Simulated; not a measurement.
# AlAs (F-43m): how G0W0 depends on its starting point

How much of the starting functional survives in the G0W0 gap of AlAs (F-43m)?

Calculated with an electronic-structure code; G0W0 on several functionals, plane waves, PAW.

In doubt: masses and optical values from hybrid runs of this build are listed as unsure (step 4), which bears on the screening that GW takes from such a start.

## (1) The structure

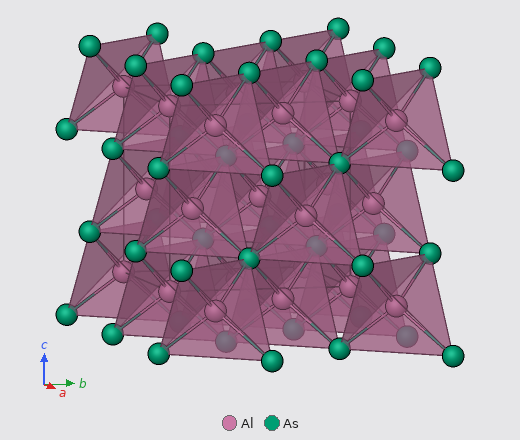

The starting structure, seen slightly off an axis (aluminium pink, arsenic teal). 2×1×1 cells are drawn. This picture shows the conventional cell, with its axes. Some periodic images of atoms are drawn too.

The cell and positions come from the Crystallography Open Database and are kept as given unless a step says otherwise.

## (2) G0W0 on LDA

G0W0 replaces the xc potential by the self-energy, built once from these orbitals. Only a window of levels is corrected, while the sums run over the empty bands that the input names. This step takes PAW set soft_1 files.

This step: G0W0 on LDA, plane waves, PAW; PAW set soft_1.

Input file input.yaml:

```yaml
crystal:
  lattice:
    - [0.0, 2.8304, 2.8304]
    - [2.8304, 0.0, 2.8304]
    - [2.8304, 2.8304, 0.0]
  atoms:
    - { symbol: Al, position: [0.0, 0.0, 0.0] }
    - { symbol: As, position: [0.25, 0.25, 0.25] }
kpoints:
  mp_grid: { grid: [6, 6, 6] }
hamiltonian:
  xc: lda
  pseudopotentials: { kind: paw, paw: { folder: soft_1 }, xc_functional: pbe }
scf:
  occupations: { method: fixed }
gw:
  n_empty_bands: 102
  ecut_chi: 100
  qp_bands: [v2, c2]
  qp_kpoints: band_edges
  screening: { model: contour_deformation }
```

The run is started by

```sh
> dft run input.yaml --threads 3 --pin off --max-ram 92160MiB --backend cuda --events-out ev --progress --plain --runs-dir out --devices 1 --max-vram 13GiB
```

Numbers of over 12 decimals in the logs are rounded to 6 here.

The log of the run:

```text
GPUs: using 1 of 1 available (devices: 1).
Engine: dft, x86_64-unknown-linux-gnu
Pseudopotentials: kind: paw
Pseudopotential: Al, paw, valence charge 3, recommended cutoff 420 eV (normal), soft_1/Al.paw
Pseudopotential: As, paw, valence charge 15, recommended cutoff 420 eV (normal), soft_1/As.paw
Functional definition: SPW92
  exchange = slater_x
  correlation = pw_c
device memory: the entry about to start is reckoned to put 0.4 GiB on a device that reports 52.9 GiB free (of which the cap on the GPU budget leaves the run 13.0 GiB)
GPU FFT provider: cuFFT
GPU libraries: cuBLAS 13.8.2, cuFFT 12.4.0, cuSOLVER 12.3.4
Crystal: 2 atoms, lattice volume = 45.350 Å³
Basis set: ecut = 420 eV, 893 PW (Γ)
Bands: 13, of which v1, the nominal top of the filled ones, is band 9 counted from 1 (8 counted from 0)
Symmetry: 24 space group operations
Space group: F-43m (ITA 216), of the structure as read, at distance tolerance 3.6e-5 Å
k-points: 16 of 216 (time reversal used)
Non-local potential: Al, projectors of the file, l = 0: 2, l = 1: 2, l = 2: 1
Non-local potential: As, projectors of the file, l = 0: 2, l = 1: 2, l = 2: 3, l = 3: 1
PAW form: soft (Blöchl's): semilocal exchange-correlation on the pseudo side does not see the compensation charge
PAW frozen core: Al, regenerated for the run's functional, and the local potential with it (the file was generated under x = pbe(κ = 0.804, μ = 0.219515), c = pbe(β = 0.066725))
PAW frozen core: As, regenerated for the run's functional, and the local potential with it (the file was generated under x = pbe(κ = 0.804, μ = 0.219515), c = pbe(β = 0.066725))
PAW one-centre angular grid: Al, 110 points (default); XC on 64 Gauss nodes
PAW one-centre angular grid: As, 590 points (default); XC on 64 Gauss nodes
Initial density: superposition of atomic densities (chi_scale 0.1, normalization cell, long waves kept (reshape's long-wave potential 0.00 eV rms))
Initial wavefunctions: pseudopotential atomic-orbital guess
GPU buffer pool allocated for 19683 grid points (all kernels)
GPU transforms: local potential and band sums: pruned to the plane-wave sphere, on 25×27×27
Functional: x = slater, c = lda
SCF iter   1: F=—  HF=-5287.740330 eV  |F-HF|=—  |Δ(HF+E_count)|=         —  Δρ=3.74e-2  dr2=7.66e-1  ethr=3.10e-3  ⟨swp⟩=4.0  Hψ=1074  notcnv=0  defer=25
preconditioner: auto → none  [insulator: Δε(μ)=1.907 eV  Ē_g=10.123 eV  n_scr=14 (ndim 8)  ℏωp=15.6 eV  f_vac=0.000  ε∞_Penn≈3.4]
SCF iter   2: F=—  HF=-5287.508218 eV  |F-HF|=—  |Δ(HF+E_count)|=   2.32e-1  Δρ=1.58e-2  dr2=8.42e-2  ethr=3.10e-3  ⟨swp⟩=2.0  Hψ=392  notcnv=0  defer=23
SCF iter   3: F=—  HF=-5287.483286 eV  |F-HF|=—  |Δ(HF+E_count)|=   2.49e-2  Δρ=4.23e-3  dr2=8.39e-3  ethr=4.68e-4  ⟨swp⟩=2.5  Hψ=376  notcnv=0  defer=26
SCF iter   4: F=—  HF=-5287.479804 eV  |F-HF|=—  |Δ(HF+E_count)|=   3.48e-3  Δρ=9.03e-4  dr2=2.10e-4  ethr=4.66e-5  ⟨swp⟩=2.0  Hψ=387  notcnv=0  defer=27
SCF iter   5: F=—  HF=-5287.479758 eV  |F-HF|=—  |Δ(HF+E_count)|=   4.57e-5  Δρ=1.72e-4  dr2=5.09e-6  ethr=1.16e-6  ⟨swp⟩=3.0  Hψ=313  notcnv=0  defer=27
SCF iter   6: F=—  HF=-5287.479758 eV  |F-HF|=—  |Δ(HF+E_count)|=   3.41e-7  Δρ=2.02e-5  dr2=6.70e-8  ethr=5.56e-10  ⟨swp⟩=3.8  Hψ=1002  notcnv=0
SCF iter   7: F=-5287.479758 eV  HF=-5287.479758 eV  |F-HF|=6.15e-10  |Δ(HF+E_count)|=   2.65e-8  Δρ=1.08e-6  dr2=3.36e-10  ethr=3.72e-10  ⟨swp⟩=3.9  Hψ=752  notcnv=0
SCF 1 converged in 7 iterations: F = -5287.479758 eV  dr2 = 3.36e-10
  greatest PAW one-centre occupation: 0.999 electrons in one spin orbital (limit 2), on the As atom at site 1 (counted from 0), in its partial waves of l = 2
device memory: the entry about to start is reckoned to put 0.5 GiB on a device that reports 52.9 GiB free (of which the cap on the GPU budget leaves the run 13.0 GiB)
NSCF: frozen V_eff on 16 k-points, pencils in batches of 32, up to order 52
the band table was solved once the SCF had ended and its energy, with any forces and stress, was formed, with the checks that follow a solve (1215 applications of the Hamiltonian). They found nothing against the state; the energy, forces and stress were not computed again (output.eigenvalues in the input reference)
device memory: the entry about to start is reckoned to put 2.0 GiB on a device that reports 53.4 GiB free (of which the cap on the GPU budget leaves the run 13.0 GiB)
NSCF: frozen V_eff on 16 k-points
G₀W₀ screening: q 1/16
[... further progress lines ...]
device memory: the entry about to start is reckoned to put 0.3 GiB on a device that reports 58.4 GiB free (of which the cap on the GPU budget leaves the run 13.0 GiB)
NSCF: frozen V_eff on 1 k-points
device memory: the entry about to start is reckoned to put 0.3 GiB on a device that reports 58.4 GiB free (of which the cap on the GPU budget leaves the run 13.0 GiB)
NSCF: frozen V_eff on 1 k-points
SCF converged after 7 iterations
Free energy (F): -5287.479758 eV
Harris-Foulkes:  -5287.479758 eV  (|F-HF|=6.15e-10)
Internal energy: -5287.479758 eV  (E = F + TS)
E sigma→0 (E₀):  -5287.479758 eV
Fermi energy:    5.868963 eV
--- Per-component energies (eV) ---
  E_band       = -277.046994
  E_kinetic    = 121.371177
  E_local      = -2387.137150  (includes V_loc(G=0)·N_el)
  E_nonlocal   = -378.967084
  E_hartree    = 1296.823466
  E_xc         = -107.756793
  E_vxc        = -103.689029  (∫ρ·V_xc dr)
  E_paw        = -2377.608253  (= ΣΔE_a)
  E_vpaw       = -122.270774  (= ΣTr[D̂ρ^β])
  E_aug_tail   = -0.000008  (compensation charges beyond the density's cutoff)
  E_ewald      = -1456.336059
  E_core_change = 2.130946  (= ΣΔE_core)
  E_smearing   = -0.000000  (= −TS)
  E_closure    = 0.000000  (closes the sum)
  Σ components = -5287.479758   (vs F -5287.479758, Δ=0.00e0)
--- Band table (eV; the first three rows and the last of 16) ---
  k-point 0: bands = [... 5 lower, -6.0397, 5.8690, 5.8690, 5.8690, 7.7166, 10.1315, 10.1315, 10.1315]
  k-point 1: bands = [... 5 lower, -5.7736, 3.7394, 5.6075, 5.6075, 8.5584, 10.5640, 10.5640, 10.9653]
  k-point 2: bands = [... 5 lower, -5.1017, 1.3543, 5.2097, 5.2097, 8.1124, 10.6996, 10.6996, 13.2219]
  k-point 15: bands = [... 5 lower, -4.0725, 0.6717, 2.9247, 3.1756, 8.9616, 9.9091, 12.9030, 13.6194]
--- G₀W₀: contour deformation, 7 samples at zero and on the imaginary axis and 2 off it, 216 q-points, 102 empty bands' worth ---
  eigenvalues of the whole cell's RPA ε∞ on this k-mesh (on a slab, of 1 + 4πα/V) = 10.8974, 10.8974, 10.8974; static W/v taken at q = 0 is 0.091765
  bands read: the sum over 111 bands ends inside a degenerate multiplet in 5 slots, whose members it reads at an even weight; the widest, k=0: bands 110 to 112 (counted from 1) at 2/3 each
  gw.qp_kpoints: band_edges: 9 of 16 stored k-points solved, in 1 pass; an edge of the gap read off the rows below is read off those points alone
    valence top: of the k-points left out ik 7 came nearest to being solved in a further pass, in band 9 (counted from 1, as in the quasiparticle table): it holds the edge there only if its correction is more favourable than any solved in that band by at least 0.876 eV; those differ by 0.125 eV
    conduction bottom: of the k-points left out ik 10 came nearest to being solved in a further pass, in band 10 (counted from 1, as in the quasiparticle table): it holds the edge there only if its correction is more favourable than any solved in that band by at least 0.660 eV; those differ by 0.476 eV
    ik  band        ε_KS         Σx   Σc(E_QP)       V_xc       Z   E_QP_lin       E_QP  E_QP is
     0     8      5.8690   -15.7811     1.1890   -14.2443  0.7682     5.5198     5.5212  root
     0     9      5.8690   -15.7811     1.1890   -14.2443  0.7682     5.5198     5.5212  root
     0    10      7.7166    -9.7715    -3.8265   -14.3377  0.7813     8.4628     8.4562  root
     0    11     10.1315    -6.6902    -4.3733   -11.4939  0.7609    10.5652    10.5619  root
     1     8      5.6075   -15.6695     1.2582   -14.0494  0.7660     5.2441     5.2457  root
     1     9      5.6075   -15.6695     1.2582   -14.0494  0.7660     5.2441     5.2457  root
     1    10      8.5584    -8.6285    -3.9513   -13.1796  0.7759     9.1630     9.1582  root
     1    11     10.5640    -6.6780    -4.5183   -11.6305  0.7547    11.0019    10.9983  root
     2     8      5.2097   -15.6641     1.4164   -13.8589  0.7621     4.8189     4.8208  root
     2     9      5.2097   -15.6641     1.4164   -13.8589  0.7621     4.8189     4.8208  root
     2    10      8.1124    -8.0588    -3.8449   -12.4395  0.7794     8.6519     8.6483  root
     2    11     10.6996    -6.0664    -4.5390   -11.0063  0.7566    11.1037    11.1005  root
     3     8      5.0492   -15.6972     1.4873   -13.8096  0.7604     4.6468     4.6490  root
     3     9      5.0492   -15.6972     1.4873   -13.8096  0.7604     4.6468     4.6490  root
     3    10      7.8840    -8.0870    -3.7785   -12.3915  0.7808     8.4134     8.4100  root
     3    11     10.5180    -5.8043    -4.4640   -10.6492  0.7608    10.9016    10.8990  root
     4     8      5.0877   -15.3706     1.4110   -13.5671  0.7614     4.6932     4.6952  root
     4     9      5.0877   -15.3706     1.4110   -13.5671  0.7614     4.6932     4.6952  root
     4    10      9.0968    -6.4469    -4.0730   -10.9032  0.7730     9.4823     9.4801  root
     4    11      9.6635    -9.2600    -4.1562   -14.0449  0.7669    10.2989    10.2923  root
     6     8      3.7448   -15.0748     1.8286   -12.8312  0.7454     3.3266     3.3298  root
     6     9      4.6108   -15.4703     1.6244   -13.4214  0.7560     4.1837     4.1864  root
     6    10      8.7465    -6.9810    -3.9653   -11.3679  0.7769     9.1706     9.1682  root
     6    11     10.5692    -6.8040    -4.4508   -11.6896  0.7583    11.0079    11.0041  root
[...]
9     8      4.0822   -15.3301     1.8342   -13.0421  0.7491     3.6249     3.6285  root
     9     9      4.0822   -15.3301     1.8342   -13.0421  0.7491     3.6249     3.6285  root
     9    10      7.7812    -5.9677    -3.7474   -10.0203  0.7833     8.0875     8.0864  root
     9    11      8.7819    -6.3042    -3.9505   -10.6300  0.7803     9.1592     9.1573  root
    12     8      3.7017   -15.3644     1.9997   -12.8921  0.7435     3.2248     3.2291  root
    12     9      3.7017   -15.3644     1.9997   -12.8921  0.7435     3.2248     3.2291  root
    12    10      7.2155    -5.5334    -3.6463    -9.4434  0.7875     7.4800     7.4792  root
    12    11      8.0768    -6.5499    -3.7302   -10.6355  0.7841     8.4337     8.4322  root
```

Run time: 14 s. Hardware: 1 × NVIDIA H100 80GB HBM3 (shared by 6 runs) with 3 threads of AMD EPYC 7R13 (Zen 3), shared host; peak memory 1.1 GiB.

In the SCF lines HF is the Harris–Foulkes energy and dr2 the Hartree energy of the density residual, in eV; the loop may stop once dr2 is under the threshold and the program's other checks hold. Hψ counts applications of the Hamiltonian.

Numbers from this step:

```
bands summed                                 : 111
RPA ε∞ on this mesh (eigenvalues)            : 10.90, 10.90, 10.90
plane waves in the screening matrix          : 113
q-points in the mesh                         : 216
G0W0 gap on the mesh                         : 1.958 eV
k of the valence top                         : 0, 0, 0
k of the conduction bottom                   : 0, -0.5, -0.5
starting gap on the mesh                     : 1.347 eV
Z at the valence top                         : 0.7682
Z at the conduction bottom                   : 0.7875
least direct G0W0 gap on the computed points : 2.935 eV
```

The gap on the mesh goes from 1.35 eV to 1.96 eV, a correction of +0.61 eV. Between the two edge states, bare exchange in place of the xc potential would open the gap by 5.45 eV, and correlation takes back 4.84 eV.

## (3) G0W0 on PBE

One-shot GW remembers its start. Another functional's orbitals and levels show by how much.

This step: G0W0 on PBE, plane waves, PAW; PAW set soft_1.

input.yaml: that of step 2 with these lines changed.

```diff
@@ -11,4 +11,4 @@
 hamiltonian:
-  xc: lda
-  pseudopotentials: { kind: paw, paw: { folder: soft_1 }, xc_functional: pbe }
+  xc: pbe
+  pseudopotentials: { kind: paw, paw: { folder: soft_1 } }
 scf:
```

The log of the run:

```text
GPUs: using 1 of 1 available (devices: 1).
[...]
GPU FFT provider: cuFFT
GPU libraries: cuBLAS 13.8.2, cuFFT 12.4.0, cuSOLVER 12.3.4
Crystal: 2 atoms, lattice volume = 45.350 Å³
Basis set: ecut = 420 eV, 893 PW (Γ)
Bands: 13, of which v1, the nominal top of the filled ones, is band 9 counted from 1 (8 counted from 0)
Symmetry: 24 space group operations
[...]
k-points: 16 of 216 (time reversal used)
[...]
GPU buffer pool allocated for 19683 grid points (all kernels)
[...]
SCF iter   1: F=—  HF=-5394.730708 eV  |F-HF|=—  |Δ(HF+E_count)|=         —  Δρ=3.67e-2  dr2=6.87e-1  ethr=3.10e-3  ⟨swp⟩=4.0  Hψ=1075  notcnv=0  defer=24
[...]
SCF iter   7: F=-5394.599630 eV  HF=-5394.599630 eV  |F-HF|=4.75e-10  |Δ(HF+E_count)|=   1.85e-7  Δρ=1.63e-6  dr2=1.32e-9  ethr=5.56e-10  ⟨swp⟩=4.6  Hψ=893  notcnv=0
SCF 1 converged in 7 iterations: F = -5394.599630 eV  dr2 = 1.32e-9
[...]
NSCF: frozen V_eff on 16 k-points, pencils in batches of 32, up to order 52
[...]
NSCF: frozen V_eff on 16 k-points
G₀W₀ screening: q 1/16
[... further progress lines ...]
[...]
SCF converged after 7 iterations
Free energy (F): -5394.599630 eV
[...]
Internal energy: -5394.599630 eV  (E = F + TS)
E sigma→0 (E₀):  -5394.599630 eV
Fermi energy:    6.114961 eV
[...]
--- Band table (eV; the first three rows and the last of 16) ---
  k-point 0: bands = [... 5 lower, -5.7466, 6.1150, 6.1150, 6.1150, 8.1705, 10.4150, 10.4150, 10.4150]
  k-point 1: bands = [... 5 lower, -5.4790, 4.0229, 5.8533, 5.8533, 8.9453, 10.8499, 10.8499, 11.3152]
  k-point 2: bands = [... 5 lower, -4.8022, 1.6315, 5.4545, 5.4545, 8.4900, 10.9857, 10.9857, 13.6177]
  k-point 15: bands = [... 5 lower, -3.7596, 0.9326, 3.1876, 3.4353, 9.2899, 10.2371, 13.2428, 13.9531]
[...]
0     8      6.1150   -15.7604     1.2617   -13.9383  0.7703     5.5510     5.5545  root
     0     9      6.1150   -15.7604     1.2617   -13.9383  0.7703     5.5510     5.5545  root
     0    10      8.1705    -9.6608    -3.7830   -13.8774  0.7832     8.6061     8.6040  root
     0    11     10.4150    -6.6754    -4.2802   -11.2063  0.7642    10.6667    10.6657  root
     1     8      5.8533   -15.6525     1.3309   -13.7492  0.7680     5.2771     5.2810  root
     1     9      5.8533   -15.6525     1.3309   -13.7492  0.7680     5.2771     5.2810  root
     1    10      8.9453    -8.5108    -3.8966   -12.7489  0.7780     9.2883     9.2868  root
     1    11     10.8499    -6.6583    -4.4215   -11.3340  0.7580    11.1053    11.1041  root
[...]
12     8      3.9487   -15.3626     2.0720   -12.6169  0.7459     3.2665     3.2750  root
    12     9      3.9487   -15.3626     2.0720   -12.6169  0.7459     3.2665     3.2750  root
    12    10      7.5569    -5.5225    -3.5796    -9.1299  0.7895     7.5848     7.5848  root
    12    11      8.4168    -6.5275    -3.6609   -10.3137  0.7861     8.5422     8.5420  root
```

It took 17 s on 1 × NVIDIA H100 80GB HBM3 (shared by 6 runs) with 3 threads; peak memory 1.1 GiB; 18 s of CPU time.

This step gave:

```
bands summed                                 : 111
RPA ε∞ on this mesh (eigenvalues)            : 10.13, 10.13, 10.13
plane waves in the screening matrix          : 113
q-points in the mesh                         : 216
G0W0 gap on the mesh                         : 2.030 eV
k of the valence top                         : 0, 0, 0
k of the conduction bottom                   : 0, -0.5, -0.5
starting gap on the mesh                     : 1.442 eV
Z at the valence top                         : 0.7703
Z at the conduction bottom                   : 0.7895
least direct G0W0 gap on the computed points : 3.049 eV
```

Against the run with 6×6×6 mesh, 102 empty bands, screening to 100 eV, PAW set soft_1 files on LDA, the gap moves by +0.07 eV, while the start moved by +0.10 eV.

## (4) G0W0 on HSE06

This step: G0W0 on HSE06, plane waves, PAW; PAW set soft_1.

input.yaml: that of step 3 with these lines changed.

```diff
@@ -11,3 +11,3 @@
 hamiltonian:
-  xc: pbe
+  xc: hse06
   pseudopotentials: { kind: paw, paw: { folder: soft_1 } }
```

The log of the run:

```text
GPUs: using 1 of 1 available (devices: 1).
[...]
davidson cushion auto → on  (no smearing: the cushion is to keep the highest requested band from converging to the state above it; pin scf.eigensolver.cushion to override)
[...]
GPU FFT provider: cuFFT
GPU libraries: cuBLAS 13.8.2, cuFFT 12.4.0, cuSOLVER 12.3.4
Crystal: 2 atoms, lattice volume = 45.350 Å³
Basis set: ecut = 420 eV, 893 PW (Γ)
[...]
1    10      9.3578    -8.1984    -3.7942   -12.1528  0.8007     9.5181     9.5178  root
     1    11     11.2967    -6.5056    -4.1912   -10.7452  0.7842    11.3453    11.3452  root
[...]
12     8      3.2947   -15.3900     1.8838   -13.2499  0.7726     3.0375     3.0383  root
    12     9      3.2947   -15.3900     1.8838   -13.2499  0.7726     3.0375     3.0383  root
    12    10      7.7481    -5.3532    -3.4884    -8.8235  0.8110     7.7301     7.7301  root
    12    11      8.6624    -6.3397    -3.5404    -9.9218  0.8082     8.7041     8.7040  root
[key lines of the parts left out:]
Free energy (F): -5396.333874 eV
Fermi energy:    5.668584 eV
```

The job ended after 41 s (1 × NVIDIA H100 80GB HBM3 (shared by 6 runs) with 3 threads; peak memory 1.3 GiB; 45 s of CPU time).

This step gave:

- bands summed: 111
- RPA ε∞ on this mesh (eigenvalues): 7.544, 7.544, 7.544
- plane waves in the screening matrix: 113
- G0W0 gap on the mesh: 2.324 eV
- k of the valence top: 0, 0, 0
- k of the conduction bottom: 0, -0.5, -0.5
- starting gap on the mesh: 2.080 eV
- least direct G0W0 gap on the computed points: 3.451 eV

Against the run with 6×6×6 mesh, 102 empty bands, screening to 100 eV, PAW set soft_1 files on PBE, the gap moves by +0.29 eV, while the start moved by +0.64 eV.

(Continued in part 2 of 2.)

[Paths, hosts, dates, memory and timing lines, banners, echoed tables and standing remarks are left out of the program output.]

[Logs are printed without paths, hosts, clocks, repeated set-up lines and the standing remarks that a program may print on its own settings, such as how far it seeks lower states.]

[Runs of the session that timed out or met a known fault of the program may be left out.]

[Cells called generated may have been cut or substituted from an entry of the Crystallography Open Database or the Materials Project.]

[Hosts, paths, dates, database ids (printed as entryN), source tags and the programs' standing remarks are cut or masked in the printed files.]
